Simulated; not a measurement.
# C₄H₁₀InN: a spread of methods and bases

How do the results and run time of C₄H₁₀InN respond when the settings are drawn wide?

Computed with an electronic-structure code, Gaussian basis. Level: the settings change from run to run.

## (1) The geometry

The geometry comes from an earlier relaxation with PBE0-D4 in a triple-zeta def2 set; it is a stationary point, not always the lowest conformer. In takes a core potential in def2 sets; no spin-orbit term is included.

SMILES `CC#[N+][InH-]([CH3])[CH3]`, 16 atoms, charge 0, spin multiplicity 1.

Atoms are counted from 1 here; the program's logs count them from 0.

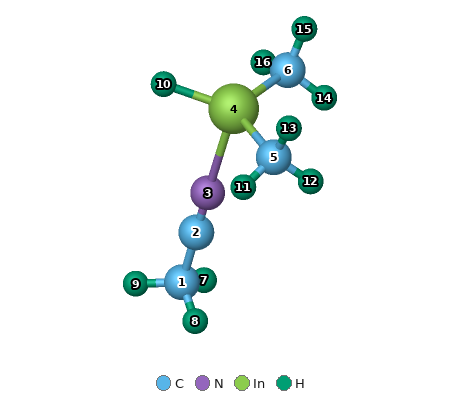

The structure; carbon blue, nitrogen purple, indium green, hydrogen teal; atoms are numbered from 1 in the order of the file.

## (2) SPW92/def2-TZVPP

Options: atoms shaken by 0.15 Å.

in.yaml reads:

```yaml
crystal:
  periodic: [false, false, false]
  atoms:
    - {symbol: C, position_ang: [0.529977, -1.599880, 3.118230]}
    - {symbol: C, position_ang: [0.532979, -0.664198, 1.817732]}
    - {symbol: N, position_ang: [0.567934, 0.113694, 0.972254]}
    - {symbol: In, position_ang: [0.069912, 1.132056, -1.275459]}
    - {symbol: C, position_ang: [0.701638, -0.142339, -2.367987]}
    - {symbol: C, position_ang: [-1.895232, 1.524552, -0.699813]}
    - {symbol: H, position_ang: [-0.246700, -1.581838, 3.453287]}
    - {symbol: H, position_ang: [1.088381, -2.846592, 2.618694]}
    - {symbol: H, position_ang: [1.155267, -0.883172, 3.508809]}
    - {symbol: H, position_ang: [1.273146, 2.272758, -0.435146]}
    - {symbol: H, position_ang: [1.544563, -0.611698, -2.390787]}
    - {symbol: H, position_ang: [-0.146694, -1.011677, -2.493301]}
    - {symbol: H, position_ang: [0.541953, 0.122856, -3.508279]}
    - {symbol: H, position_ang: [-2.544319, 0.891801, -0.825234]}
    - {symbol: H, position_ang: [-2.279367, 2.247831, -1.498233]}
    - {symbol: H, position_ang: [-2.192445, 2.229932, 0.320046]}
basis:
  gaussian: {orbitals: def2-TZVPP}
hamiltonian: {xc: {name: SPW92}}
output: {forces: true}
```

Command:

```
> dft run in.yaml --threads 4 --pin off --events-out ev --progress --plain --max-ram 11315MiB
```

The program printed (excerpt; [...] marks lines left out):

```text
Functional definition: SPW92
  name "SPW92"
  cite "Dirac, Proc. Camb. Phil. Soc. 26, 376 (1930) doi:10.1017/S0305004100016108"
  cite "Slater, Phys. Rev. 81, 385 (1951) doi:10.1103/PhysRev.81.385"
  cite "Perdew & Wang, Phys. Rev. B 45, 13244 (1992) doi:10.1103/PhysRevB.45.13244"
[...]
1853 factors; their error is unknown
[...]
mean field -10907.03301480 eV, -400.8260702414 hartree, gradient 2.1e-5 eV, S^2 0.000000; 0 other end points of the search recorded, 0 dependent functions left out
[...]
reference -10907.03307834 eV, -400.8260725766 hartree; 31, 31 occupied and 314, 314 virtual orbitals, 1853 factors
Total energy: -10907.03307834 eV, -400.8260725766 hartree
Atom 0 at     0.529977    -1.599880     3.118230 Å, force    16.357165    -2.050737   -13.344225 eV/Å
Atom 1 at     0.532979    -0.664198     1.817732 Å, force    -0.874588    -2.575647     2.391569 eV/Å
Atom 2 at     0.567934     0.113694     0.972254 Å, force    -0.098630    -0.000399    -0.702679 eV/Å
Atom 3 at     0.069912     1.132056    -1.275459 Å, force    -1.183131     6.449671     6.668956 eV/Å
Atom 4 at     0.701638    -0.142339    -2.367987 Å, force    -5.369066    -4.837704    -8.159942 eV/Å
Atom 5 at    -1.895232     1.524552    -0.699813 Å, force     4.621793    10.198708     2.426463 eV/Å
Atom 6 at    -0.246700    -1.581838     3.453287 Å, force   -16.254280    -0.427246     6.968849 eV/Å
Atom 7 at     1.088381    -2.846592     2.618694 Å, force    -1.757374     3.998515     2.044205 eV/Å
Atom 8 at     1.155267    -0.883172     3.508809 Å, force     2.461518     0.726814     2.549370 eV/Å
Atom 9 at     1.273146     2.272758    -0.435146 Å, force    -0.609866    -0.153599    -0.753733 eV/Å
Atom 10 at     1.544563    -0.611698    -2.390787 Å, force     5.632146    -2.814069     0.334959 eV/Å
Atom 11 at    -0.146694    -1.011677    -2.493301 Å, force     1.760941     1.329764     0.710547 eV/Å
Atom 12 at     0.541953     0.122856    -3.508279 Å, force     0.519199     0.162809     1.634806 eV/Å
Atom 13 at    -2.544319     0.891801    -0.825234 Å, force    -6.961007    -7.696614    -0.754752 eV/Å
Atom 14 at    -2.279367     2.247831    -1.498233 Å, force     0.592818    -0.178179     0.504965 eV/Å
Atom 15 at    -2.192445     2.229932     0.320046 Å, force     1.162364    -2.132087    -2.519358 eV/Å
Dipole moment:    -0.064955    -0.994845     0.618908 e Å
```

Run time: 2.2 s. Hardware: 4 threads of Intel Xeon 6975P-C, shared host; peak memory 0.52 GiB.

Largest force 21.209 eV/Å, dipole 5.64 D.

## (3) B3LYP5/def2-TZVP

This run has a grid of angular degree 11.

in.yaml reads:

```yaml
crystal:
  periodic: [false, false, false]
  atoms:
    - {symbol: C, position_ang: [0.666672, -1.719062, 2.966827]}
    - {symbol: C, position_ang: [0.545149, -0.865306, 1.807491]}
    - {symbol: N, position_ang: [0.449956, -0.187632, 0.889281]}
    - {symbol: In, position_ang: [0.212505, 1.234647, -1.089288]}
    - {symbol: C, position_ang: [0.742136, -0.313508, -2.514447]}
    - {symbol: C, position_ang: [-1.884300, 1.686695, -0.759692]}
    - {symbol: H, position_ang: [-0.296828, -1.794508, 3.472877]}
    - {symbol: H, position_ang: [0.988780, -2.715199, 2.660103]}
    - {symbol: H, position_ang: [1.401573, -1.302081, 3.656909]}
    - {symbol: H, position_ang: [1.418682, 2.393727, -0.603799]}
    - {symbol: H, position_ang: [1.741085, -0.705456, -2.313515]}
    - {symbol: H, position_ang: [0.027155, -1.138066, -2.477736]}
    - {symbol: H, position_ang: [0.738933, 0.088370, -3.530695]}
    - {symbol: H, position_ang: [-2.490838, 0.779782, -0.806473]}
    - {symbol: H, position_ang: [-2.249377, 2.374843, -1.526252]}
    - {symbol: H, position_ang: [-2.034084, 2.160053, 0.212707]}
basis:
  gaussian: {orbitals: def2-TZVP, final_grid: {core_spheres: 5, valence_spheres: 4, degree: 11}}
hamiltonian: {xc: {name: B3LYP5}}
output: {forces: true}
```

The command is unchanged.

The program printed (excerpt; [...] marks lines left out):

```text
Functional definition: B3LYP5
  name "B3LYP5"
  cite "Stephens, Devlin, Chabalowski & Frisch, J. Phys. Chem. 98, 11623 (1994) doi:10.1021/j100096a001"
  cite "Becke, Phys. Rev. A 38, 3098 (1988) doi:10.1103/PhysRevA.38.3098"
  cite "Lee, Yang & Parr, Phys. Rev. B 37, 785 (1988) doi:10.1103/PhysRevB.37.785"
  cite "Vosko, Wilk & Nusair, Can. J. Phys. 58, 1200 (1980) doi:10.1139/p80-159"
[...]
1780 factors; their error is unknown
[...]
mean field -10972.60146867 eV, -403.2356664771 hartree, gradient 4.8e-5 eV, S^2 0.000000; 0 other end points of the search recorded, 0 dependent functions left out
[...]
reference -10972.60171322 eV, -403.2356754644 hartree; 31, 31 occupied and 234, 234 virtual orbitals, 1780 factors
Total energy: -10972.60171322 eV, -403.2356754644 hartree
Atom 0 at     0.666672    -1.719062     2.966827 Å, force    -0.021111    -0.120694     0.060243 eV/Å
[...]
Atom 6 at    -0.296828    -1.794508     3.472877 Å, force     0.011746    -0.007316    -0.000524 eV/Å
Atom 7 at     0.988780    -2.715199     2.660103 Å, force    -0.001814     0.013501     0.020518 eV/Å
Atom 8 at     1.401573    -1.302081     3.656909 Å, force     0.007130    -0.011451     0.059677 eV/Å
Atom 9 at     1.418682     2.393727    -0.603799 Å, force     0.029445     0.019387     0.020099 eV/Å
Atom 10 at     1.741085    -0.705456    -2.313515 Å, force    -0.059267    -0.003929     0.012168 eV/Å
Atom 11 at     0.027155    -1.138066    -2.477736 Å, force    -0.029385    -0.045256    -0.076447 eV/Å
Atom 12 at     0.738933     0.088370    -3.530695 Å, force    -0.032049    -0.048137    -0.022384 eV/Å
Atom 13 at    -2.490838     0.779782    -0.806473 Å, force    -0.081133     0.004008    -0.038257 eV/Å
Atom 14 at    -2.249377     2.374843    -1.526252 Å, force    -0.050537    -0.029589    -0.006528 eV/Å
Atom 15 at    -2.034084     2.160053     0.212707 Å, force     0.003683    -0.046863    -0.033639 eV/Å
Dipole moment:     0.080300    -0.888595     1.135170 e Å
```

Wall time 3.3 s (4 threads of Intel Xeon 6975P-C, shared host); peak memory 0.86 GiB.

Largest force 0.190 eV/Å, dipole 6.94 D.

## (4) SPW92/def2-TZVP

This run has multiplicity 3, the search for lower states set to full.

Edit in.yaml of step 3 so:

```diff
@@ -20,4 +20,5 @@
 basis:
-  gaussian: {orbitals: def2-TZVP, final_grid: {core_spheres: 5, valence_spheres: 4, degree: 11}}
-hamiltonian: {xc: {name: B3LYP5}}
-output: {forces: true}
+  gaussian: {orbitals: def2-TZVP}
+magnetization: {spin_polarized: true, initial_magnetization: 2}
+hamiltonian: {xc: {name: SPW92}}
+scf: {lower_state_search: full}
```

Same command.

The program printed (excerpt; [...] marks lines left out):

```text
Functional definition: SPW92
  name "SPW92"
  cite "Dirac, Proc. Camb. Phil. Soc. 26, 376 (1930) doi:10.1017/S0305004100016108"
  cite "Slater, Phys. Rev. 81, 385 (1951) doi:10.1103/PhysRev.81.385"
  cite "Perdew & Wang, Phys. Rev. B 45, 13244 (1992) doi:10.1103/PhysRevB.45.13244"
[...]
1703 factors; their error is unknown
[...]
mean field -10909.29395414 eV, -400.9091582296 hartree, gradient 2.5e-6 eV, S^2 2.003167; 16 other end points of the search recorded, 0 dependent functions left out
reference -10909.29402433 eV, -400.9091608090 hartree; 32, 30 occupied and 233, 235 virtual orbitals, 1703 factors
Total energy: -10909.29402433 eV, -400.9091608090 hartree
```

Wall time 21 s (4 threads of Intel Xeon 6975P-C, shared host); peak memory 1.1 GiB.

⟨S²⟩ 2.003.

## (5) B97M-V/ANO-RCC-VTZP

Edit in.yaml of step 4 so:

```diff
@@ -20,5 +20,4 @@
 basis:
-  gaussian: {orbitals: def2-TZVP}
-magnetization: {spin_polarized: true, initial_magnetization: 2}
-hamiltonian: {xc: {name: SPW92}}
-scf: {lower_state_search: full}
+  gaussian: {orbitals: ANO-RCC-VTZP}
+hamiltonian: {xc: {name: B97M-V}}
+output: {forces: true}
```

Same command.

The program printed (excerpt; [...] marks lines left out):

```text
Functional definition: B97M-V
  name "B97M-V"
  cite "Mardirossian & Head-Gordon, J. Chem. Phys. 142, 074111 (2015) doi:10.1063/1.4907719"
  cite "Becke, J. Chem. Phys. 107, 8554 (1997) doi:10.1063/1.475007"
  cite "Vydrov & Van Voorhis, J. Chem. Phys. 133, 244103 (2010) doi:10.1063/1.3521275"
  # Of w^i u^j: cxij and so on, Table III.
[...]
  gx(w, u) = cx00 + cx01*u + cx02*u^2 + (cx10 + cx11*u)*w
  gss(w, u) = css00 + css02*u^2 + css10*w + (css32*w^3 + css42*w^4)*u^2
  gos(w, u) = cos00 + cos01*u + cos03*u^3 + cos10*w + cos32*w^3*u^2
[...]
      + integral(e_c_pw_mod_opposite_spin*gos(b97_w_opposite, b97_u_opposite)) + vv10(b, c)
2281 factors; their error is unknown
[...]
mean field -165804.43953463 eV, -6093.2007666120 hartree, gradient 2.6e-5 eV, S^2 0.000000; 0 other end points of the search recorded, 0 dependent functions left out
[...]
Atom 6 at    -0.296828    -1.794508     3.472877 Å, force     0.210823     0.001813    -0.090561 eV/Å
Atom 7 at     0.988780    -2.715199     2.660103 Å, force    -0.067936     0.201809     0.085981 eV/Å
Atom 8 at     1.401573    -1.302081     3.656909 Å, force    -0.157432    -0.104773    -0.130637 eV/Å
Atom 9 at     1.418682     2.393727    -0.603799 Å, force     0.195267     0.186859     0.078974 eV/Å
Atom 10 at     1.741085    -0.705456    -2.313515 Å, force    -0.153756     0.025750    -0.069879 eV/Å
Atom 11 at     0.027155    -1.138066    -2.477736 Å, force     0.128702     0.098371    -0.039648 eV/Å
Atom 12 at     0.738933     0.088370    -3.530695 Å, force     0.014855    -0.109107     0.136140 eV/Å
Atom 13 at    -2.490838     0.779782    -0.806473 Å, force     0.050579     0.161166     0.015401 eV/Å
Atom 14 at    -2.249377     2.374843    -1.526252 Å, force     0.007212    -0.107058     0.142025 eV/Å
Atom 15 at    -2.034084     2.160053     0.212707 Å, force    -0.028829    -0.068771    -0.156067 eV/Å
Dipole moment:     0.078641    -0.898364     1.143701 e Å
```

Wall time 25 s (4 threads of Intel Xeon 6975P-C, shared host); peak memory 1.2 GiB.

Largest force 0.282 eV/Å, dipole 7.00 D.

## (6) PBEsol/def2-SVP

This run has D3(BJ) with three-body dispersion, high accuracy.

Edit in.yaml of step 5 so:

```diff
@@ -20,4 +20,4 @@
 basis:
-  gaussian: {orbitals: ANO-RCC-VTZP}
-hamiltonian: {xc: {name: B97M-V}}
-output: {forces: true}
+  gaussian: {orbitals: def2-SVP}
+hamiltonian: {xc: {name: PBEsol}, dispersion: d3bjatm}
+accuracy: high
```

Launched as before.

The program printed:

```text
Functional definition: PBEsol
  name "PBEsol"
  cite "Perdew et al., Phys. Rev. Lett. 100, 136406 (2008) doi:10.1103/PhysRevLett.100.136406"
  cite "Perdew, Burke & Ernzerhof, Phys. Rev. Lett. 77, 3865 (1996) doi:10.1103/PhysRevLett.77.3865"
  parent pbesol
  exchange = pbesol_x
  correlation = pbesol_c
3652 factors; integrals over basis functions are off by at most 2.5e-8 eV
mean field evaluation 1: about -10909.4869 eV, gradient 9.3e1 eV
mean field evaluation 2: about -10872.2865 eV, gradient 1.4e2 eV
mean field evaluation 4: about -10929.9125 eV, gradient 2.1e1 eV
mean field evaluation 8: about -10930.8865 eV, gradient 3.3e-1 eV
mean field evaluation 16: about -10930.8868 eV, gradient 7.1e-5 eV
mean field -10930.88682067 eV, -401.7026814383 hartree, gradient 7.7e-8 eV, S^2 0.000000; 0 other end points of the search recorded, 0 dependent functions left out
reference -10930.88682627 eV, -401.7026816443 hartree; 31, 31 occupied and 115, 115 virtual orbitals, 3652 factors
Total energy: -10931.02229230 eV, -401.7076599288 hartree
```

Run time: 3.6 s. Hardware: 4 threads of Intel Xeon 6975P-C, shared host; peak memory 0.62 GiB.

(Continued in part 2 of 2.)
